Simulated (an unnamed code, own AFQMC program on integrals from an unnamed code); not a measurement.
# CHB (singlet): quantum Monte Carlo beside coupled cluster at distance B1–C2 = 1.973 Å, 6-31G, part 2 of 4

unnamed code, Gaussian basis, and an in-house AFQMC program on its integrals; all values are calculated; 6-31G, frozen cores. Earlier steps stand in the parts before.

**14. Phaseless AFQMC, single-determinant trial on RHF**

It reads the integrals that the CCSD(T) run on this determinant wrote.

Run with:

```bash
$ afqmc ham --method phaseless --trial hf --walkers 4000 --populations 20 --least-time 40 --time-step 0.005 --steps-per-block 20 --equilibration-blocks 160 --max-blocks 4000 --target-error 0.0017000000000000001 --factor-cut 1e-05 --seed 5438 --taylor-order 6
```

Log:

```text
orbitals 18  electrons 4 4  factors 104 of 285
reference energy -62.77494477 Eh
CCSD correlation -0.17001389 Eh in 15 cycles, weight of the determinant in the CISD state 0.7822
energy of the start -62.774945 Eh
 block  time / (1/Eh)  mean weight  energy / Eh
     1     0.100  1.0003  -62.795588
     2     0.200  1.0005  -62.813132
     3     0.300  1.0006  -62.828298
     4     0.400  1.0008  -62.840449
     5     0.500  1.0007  -62.851134
     6     0.600  1.0007  -62.860207
     7     0.700  1.0004  -62.867486
     8     0.800  1.0004  -62.872671
     9     0.900  1.0002  -62.878396
    10     1.000  1.0006  -62.885210
    19     1.900  1.0002  -62.919117
    28     2.800  1.0002  -62.940018
    37     3.700  1.0000  -62.938068
    46     4.600  0.9997  -62.939371
    55     5.500  1.0003  -62.941554
    64     6.400  1.0003  -62.952399
    73     7.300  1.0002  -62.954098
    82     8.200  1.0002  -62.952437
    91     9.100  0.9999  -62.938791
   100    10.000  0.9997  -62.951141
   109    10.900  0.9999  -62.948374
   118    11.800  0.9997  -62.952318
   127    12.700  1.0001  -62.952527
   136    13.600  0.9999  -62.956638
   145    14.500  1.0000  -62.951632
   154    15.400  1.0000  -62.946585
   163    16.300  1.0004  -62.948765
   172    17.200  1.0001  -62.948042
   181    18.100  1.0000  -62.950799
   190    19.000  1.0000  -62.950514
   199    19.900  1.0001  -62.944986
   208    20.800  1.0000  -62.945356
   217    21.700  0.9999  -62.951212
   226    22.600  1.0002  -62.944951
   235    23.500  1.0004  -62.948609
   244    24.400  1.0002  -62.956170
   253    25.300  1.0001  -62.939515
   262    26.200  1.0002  -62.949129
   271    27.100  1.0002  -62.955647
   280    28.000  0.9995  -62.953659
   289    28.900  1.0000  -62.951325
   298    29.800  1.0002  -62.949419
   307    30.700  1.0001  -62.952767
   316    31.600  0.9999  -62.944986
   325    32.500  1.0002  -62.941568
   334    33.400  0.9998  -62.944974
   343    34.300  1.0001  -62.952056
   352    35.200  1.0000  -62.949188
   361    36.100  0.9999  -62.954011
   370    37.000  1.0000  -62.958558
   379    37.900  0.9998  -62.955577
   388    38.800  0.9997  -62.947788
error from the spread of 20 populations
energy -62.949909 +/- 0.001624 Eh
```

Energy -1712.9543 ± 0.0442 eV. Caveats: constraint bias not in the error.

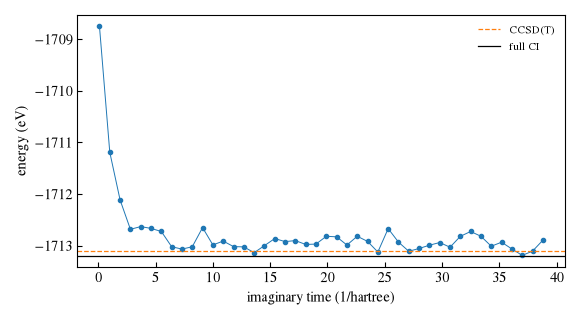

Block energies along the walk.

**15. Phaseless AFQMC, single-determinant trial on RHF (settings varied)**

It reads the integrals that the CCSD(T) run on this determinant wrote.

Run with:

```bash
$ afqmc ham --method phaseless --trial hf --walkers 10 --populations 1 --least-time 40 --time-step 0.02 --steps-per-block 10 --equilibration-blocks 15 --max-blocks 100 --target-error 0.00136 --factor-cut 0.03 --seed 4786 --taylor-order 6
```

Log:

```text
orbitals 18  electrons 4 4  factors 38 of 285
reference energy -62.77494477 Eh
CCSD correlation -0.16857245 Eh in 15 cycles, weight of the determinant in the CISD state 0.7818
energy of the start -62.774945 Eh
 block  time / (1/Eh)  mean weight  energy / Eh
     1     0.200  1.0001  -62.839070
     2     0.400  1.0097  -62.891985
     3     0.600  1.0124  -62.924835
     4     0.800  1.0043  -62.927145
     5     1.000  1.0060  -62.934140
     6     1.200  1.0079  -62.894330
     7     1.400  1.0046  -62.876625
     8     1.600  1.0027  -62.892249
     9     1.800  0.9981  -62.907018
    10     2.000  0.9969  -62.878110
    11     2.200  0.9955  -62.891815
    13     2.600  1.0038  -62.912985
    15     3.000  0.9984  -62.957683
    17     3.400  1.0080  -62.921586
    19     3.800  0.9905  -62.903488
    21     4.200  1.0228  -62.981210
    23     4.600  0.9976  -62.950448
    25     5.000  1.0231  -62.915633
    27     5.400  0.9857  -62.906161
    29     5.800  1.0127  -62.993743
    31     6.200  0.9806  -62.881224
    33     6.600  0.9996  -62.853983
    35     7.000  0.9968  -62.951004
    37     7.400  1.0058  -62.831941
    39     7.800  1.0067  -62.894702
    41     8.200  0.9866  -62.860383
    43     8.600  1.0070  -62.899788
    45     9.000  0.9929  -62.892273
    47     9.400  1.0179  -63.051001
    49     9.800  1.0178  -62.950042
    51    10.200  1.0163  -62.873228
    53    10.600  1.0380  -62.894544
    55    11.000  1.0067  -62.979009
    57    11.400  0.9754  -62.969304
    59    11.800  1.0056  -62.910566
    61    12.200  1.0020  -62.926182
    63    12.600  1.0086  -62.999746
    65    13.000  1.0094  -62.911013
    67    13.400  0.9847  -62.890699
    69    13.800  0.9973  -62.921418
    71    14.200  1.0181  -62.959150
    73    14.600  1.0041  -62.997078
    75    15.000  0.9907  -62.946063
    77    15.400  1.0151  -62.890854
    79    15.800  1.0271  -62.889970
    81    16.200  1.0166  -62.965951
    83    16.600  1.0118  -62.957175
    85    17.000  1.0063  -62.911828
    87    17.400  0.9879  -62.886165
    89    17.800  0.9783  -62.840220
    91    18.200  0.9868  -62.902435
    93    18.600  0.9966  -62.892741
    95    19.000  0.9966  -62.970270
    97    19.400  0.9909  -62.877449
    99    19.800  1.0079  -62.884738
   101    20.200  0.9952  -62.891653
   103    20.600  1.0030  -62.881036
   105    21.000  0.9902  -62.904470
   107    21.400  0.9908  -62.886038
   109    21.800  1.0065  -62.937025
   111    22.200  1.0146  -62.932010
   113    22.600  0.9926  -62.919562
   115    23.000  0.9990  -62.940766
blocks merged  error / Eh  count
     1  0.004884  100
     2  0.006090  50
     4  0.007169  25
     8  0.008309  12
energy -62.923506 +/- 0.007169 Eh
```

Energy -1712.2358 ± 0.1951 eV. The run doesn't count as converged. Caveats: constraint bias not in the error; error not settled; error above the target.

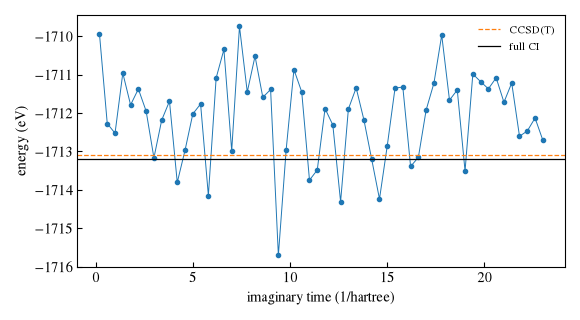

Block energies along the walk.

**16. UHF**

in.yaml

```yaml
crystal:
  periodic: [false, false, false]
  atoms:
    - {symbol: B, position_ang: [0.000000, 0.000000, 0.265288]}
    - {symbol: C, position_ang: [0.000000, 0.000000, -1.707712]}
    - {symbol: H, position_ang: [0.000000, 0.000000, 1.442424]}
basis:
  gaussian: {orbitals: 6-31G}
magnetization: {spin_polarized: true, initial_magnetization: 0}
hamiltonian: {xc: hf}
output: {orbitals: {seedname: orbitals}}
```

Run with:

```bash
$ dft run in.yaml --threads 1 --pin off --events-out ev --progress --plain --max-ram 16896MiB --backend cuda --devices 0, --max-vram 18GiB
```

Log, shortened:

```text
Functional definition: HF
  name "HF"
  cite "Fock, Z. Phys. 61, 126 (1930) doi:10.1007/BF01340294"
  parent pbe
[...]
285 factors; integrals over basis functions are off by at most 2.5e-4 eV
[...]
mean field -1709.57994002 eV, -62.8259040009 hartree, gradient 6.0e-6 eV, S^2 1.129510; 13 other end points of the search recorded, 0 dependent functions left out
reference -1709.57994002 eV, -62.8259040009 hartree; 6, 6 occupied and 14, 14 virtual orbitals, 285 factors
Total energy: -1709.57994002 eV, -62.8259040009 hartree
```

Run time: 1.7 s. Hardware: 1 × NVIDIA H100 80GB HBM3 with 1 thread of AMD EPYC 7R13 (Zen 3), shared host; peak host memory 1.5 GiB.

From the report: ⟨S²⟩ of the determinant 1.130 (pure singlet: 0.00). The determinant is far from a pure spin state, so its energy mixes those of several spin states (harmless only where they are near-degenerate, as at dissociation).

**17. CCSD(T) on UHF**

in.yaml, as its differences from that of step 16:

```diff
@@ -9,3 +9,2 @@
 magnetization: {spin_polarized: true, initial_magnetization: 0}
-hamiltonian: {xc: hf}
-output: {orbitals: {seedname: orbitals}}
+correlation: {method: ccsd_t, electrons: outside_noble_gas, hamiltonian_folder: ham}
```

Launched as before.

Log:

```text
Functional definition: HF
  name "HF"
  cite "Fock, Z. Phys. 61, 126 (1930) doi:10.1007/BF01340294"
  parent pbe
  exchange = exact_x
  correlation = 0
285 factors; integrals over basis functions are off by at most 2.5e-4 eV
mean field evaluation 1: about -1707.4369 eV, gradient 8.6e0 eV
mean field evaluation 2: about -1707.4370 eV, gradient 8.5e0 eV
mean field evaluation 4: about -1708.1651 eV, gradient 1.8e0 eV
mean field evaluation 8: about -1708.1933 eV, gradient 5.7e-4 eV
mean field evaluation 16: about -1708.2424 eV, gradient 4.4e-1 eV
mean field evaluation 32: about -1709.5799 eV, gradient 4.3e-3 eV
mean field evaluation 64: about -1709.3204 eV, gradient 2.7e-1 eV
mean field evaluation 96: about -1708.2015 eV, gradient 2.7e-1 eV
mean field evaluation 128: about -1708.2779 eV, gradient 5.2e0 eV
mean field evaluation 160: about -1709.3255 eV, gradient 3.7e-4 eV
mean field evaluation 192: about -1709.5646 eV, gradient 4.2e-1 eV
mean field evaluation 224: about -1707.8244 eV, gradient 8.3e-1 eV
mean field evaluation 256: about -1709.5796 eV, gradient 2.7e-2 eV
mean field evaluation 288: about -1709.5798 eV, gradient 1.3e-1 eV
mean field evaluation 320: about -1708.1947 eV, gradient 1.1e-1 eV
mean field evaluation 352: about -1707.5715 eV, gradient 1.6e0 eV
mean field evaluation 384: about -1707.7284 eV, gradient 5.1e-2 eV
mean field evaluation 416: about -1709.3255 eV, gradient 4.2e-4 eV
mean field evaluation 448: about -1709.5799 eV, gradient 1.0e-3 eV
mean field evaluation 480: about -1709.5799 eV, gradient 5.0e-3 eV
mean field evaluation 512: about -1708.6308 eV, gradient 1.0e-3 eV
mean field evaluation 544: about -1707.5423 eV, gradient 1.6e0 eV
mean field evaluation 576: about -1709.1906 eV, gradient 6.6e-1 eV
mean field evaluation 608: about -1706.9889 eV, gradient 1.3e-2 eV
mean field evaluation 640: about -1706.5684 eV, gradient 9.8e0 eV
mean field evaluation 672: about -1709.0036 eV, gradient 3.9e0 eV
mean field evaluation 704: about -1706.7550 eV, gradient 1.5e-2 eV
mean field evaluation 736: about -1705.7989 eV, gradient 1.1e1 eV
mean field evaluation 768: about -1706.9889 eV, gradient 1.3e-3 eV
mean field evaluation 800: about -1705.1703 eV, gradient 2.9e0 eV
mean field evaluation 832: about -1706.7548 eV, gradient 6.2e-2 eV
mean field evaluation 864: about -1709.3255 eV, gradient 1.4e-1 eV
mean field evaluation 896: about -1703.5055 eV, gradient 6.2e-1 eV
mean field evaluation 928: about -1708.5846 eV, gradient 1.8e0 eV
mean field evaluation 960: about -1706.9889 eV, gradient 9.3e-4 eV
mean field evaluation 992: about -1706.4541 eV, gradient 2.9e-4 eV
mean field evaluation 1024: about -1705.2687 eV, gradient 6.3e-2 eV
mean field evaluation 1056: about -1707.9010 eV, gradient 3.2e0 eV
mean field evaluation 1088: about -1709.5799 eV, gradient 1.5e-3 eV
mean field evaluation 1120: about -1706.6039 eV, gradient 9.1e-1 eV
mean field evaluation 1152: about -1706.9268 eV, gradient 2.1e0 eV
mean field evaluation 1184: about -1709.5799 eV, gradient 4.2e-3 eV
mean field evaluation 1216: about -1709.3254 eV, gradient 3.9e-3 eV
mean field evaluation 1248: about -1709.2066 eV, gradient 3.5e-1 eV
mean field evaluation 1280: about -1706.7359 eV, gradient 5.3e0 eV
mean field evaluation 1312: about -1706.8889 eV, gradient 2.7e0 eV
mean field evaluation 1344: about -1707.7171 eV, gradient 5.1e-1 eV
mean field evaluation 1376: about -1706.6219 eV, gradient 8.4e0 eV
mean field evaluation 1408: about -1708.3579 eV, gradient 4.9e0 eV
mean field evaluation 1440: about -1707.1994 eV, gradient 1.6e0 eV
mean field evaluation 1472: about -1709.5721 eV, gradient 3.0e-1 eV
mean field evaluation 1504: about -1709.3254 eV, gradient 9.9e-3 eV
mean field evaluation 1536: about -1709.3295 eV, gradient 1.8e0 eV
mean field evaluation 1568: about -1708.6308 eV, gradient 6.1e-3 eV
mean field evaluation 1600: about -1706.9707 eV, gradient 2.6e0 eV
mean field evaluation 1632: about -1703.9915 eV, gradient 1.6e1 eV
mean field evaluation 1664: about -1702.7362 eV, gradient 1.6e1 eV
mean field evaluation 1696: about -1707.7281 eV, gradient 1.1e-1 eV
mean field evaluation 1728: about -1707.1748 eV, gradient 2.9e0 eV
mean field evaluation 1760: about -1709.5773 eV, gradient 1.9e-1 eV
mean field evaluation 1792: about -1709.2071 eV, gradient 3.6e-2 eV
mean field evaluation 1824: about -1706.4531 eV, gradient 2.8e-2 eV
mean field -1709.57994002 eV, -62.8259040009 hartree, gradient 9.2e-8 eV, S^2 1.129499; 32 other end points of the search recorded, 0 dependent functions left out
determinant -1709.57994002 eV, -62.8259040009 hartree, with singles and doubles -1713.09324488 eV, -62.9550155730 hartree
determinant -1709.39537384 eV, -62.8191213188 hartree, with singles and doubles -1712.61562834 eV, -62.9374634891 hartree
determinant -1709.32545004 eV, -62.8165516666 hartree, with singles and doubles -1712.67715403 eV, -62.9397245163 hartree
determinant -1709.20640020 eV, -62.8121766656 hartree, with singles and doubles -1713.19506048 eV, -62.9587572272 hartree
determinant -1708.63075714 eV, -62.7910221733 hartree, with singles and doubles -1711.52886575 eV, -62.8975257002 hartree
determinant -1708.19326861 eV, -62.7749447665 hartree, with singles and doubles -1712.81950802 eV, -62.9449559291 hartree
determinant -1707.72859431 eV, -62.7578683008 hartree, with singles and doubles -1711.42070125 eV, -62.8935507283 hartree
determinant -1706.98886089 eV, -62.7306835990 hartree, with singles and doubles -1710.24031198 eV, -62.8501722229 hartree
determinant -1706.75498765 eV, -62.7220889161 hartree, with singles and doubles -1711.55364445 eV, -62.8984363009 hartree
determinant -1706.45407525 eV, -62.7110305895 hartree, with singles and doubles -1711.34285144 eV, -62.8906898007 hartree
determinant -1709.57994002 eV, -62.8259040009 hartree, with singles and doubles -1713.14714392 eV, -62.9569963264 hartree
determinant -1709.32545004 eV, -62.8165516666 hartree, with singles and doubles -1712.83057119 eV, -62.9453624929 hartree
determinant -1709.20640020 eV, -62.8121766656 hartree, with singles and doubles -1713.20976652 eV, -62.9592976643 hartree
determinant -1708.19326861 eV, -62.7749447665 hartree, with singles and doubles -1712.81958585 eV, -62.9449587893 hartree
2 core orbitals not correlated: weight in the atoms' cores, before any rotation towards them, 1.000 or more for the frozen orbitals, at most 0.000 for the correlated occupied ones
reference -1709.20640020 eV, -62.8121766657 hartree; 4, 4 occupied and 14, 14 virtual orbitals, 285 factors
second order -2.88113716 eV of doubles, -0.00000000 eV of singles
cycle   1  -4.00336923 eV  change   -2.9e-6 eV  update   1.0e-5
cycle   2  -4.00336382 eV  change    5.4e-6 eV  update   4.2e-6
cycle   3  -4.00336122 eV  change    2.6e-6 eV  update   2.6e-6
perturbative correction -0.28053926 eV, -0.0103096276 hartree
WARN: the results are in doubt because among natural orbitals full CI differs from the method by +0.315 eV
Total energy: -1713.49030068 eV, -62.9696071044 hartree
In doubt: among natural orbitals full CI differs from the method by +0.315 eV
```

It took 7 s on 1 × NVIDIA H100 80GB HBM3 with 1 thread of AMD EPYC 7R13 (Zen 3), shared host; peak host memory 1.5 GiB.

From the report: ⟨S²⟩ of the determinant 1.000 (pure singlet: 0.00); correlation -4.2839 eV; T1 0.087; largest double amplitude 0.17. The determinant is far from a pure spin state, so its energy mixes those of several spin states (harmless only where they are near-degenerate, as at dissociation). The program marks this result as in doubt; its last lines say why.

This run also writes the integrals to the folder ham.

**18. Full CI in the symmetry of the determinant**

in.yaml

```yaml
crystal:
  periodic: [false, false, false]
  atoms:
    - {symbol: B, position_ang: [0.000000, 0.000000, 0.265288]}
    - {symbol: C, position_ang: [0.000000, 0.000000, -1.707712]}
    - {symbol: H, position_ang: [0.000000, 0.000000, 1.442424]}
basis:
  gaussian: {orbitals: 6-31G, occupation: {up: {"A1": 5, "B1": 1}, down: {"A1": 5, "B2": 1}}}
correlation: {method: fci, electrons: outside_noble_gas}
```

Launched as before.

Log:

```text
Functional definition: HF
  name "HF"
  cite "Fock, Z. Phys. 61, 126 (1930) doi:10.1007/BF01340294"
  parent pbe
  exchange = exact_x
  correlation = 0
444 factors; integrals over basis functions are off by at most 8.6e-8 eV
Error: restricted determinants cannot hold 1 alpha and 0 beta electrons in irrep 1 (counted from 0)
```

Run time: 1 s. Hardware: 1 × NVIDIA H100 80GB HBM3 with 1 thread of AMD EPYC 7R13 (Zen 3), shared host; peak host memory 1.5 GiB.

The run was refused; it gives no energy for the table.

(Part 2 of 4 ends here.)
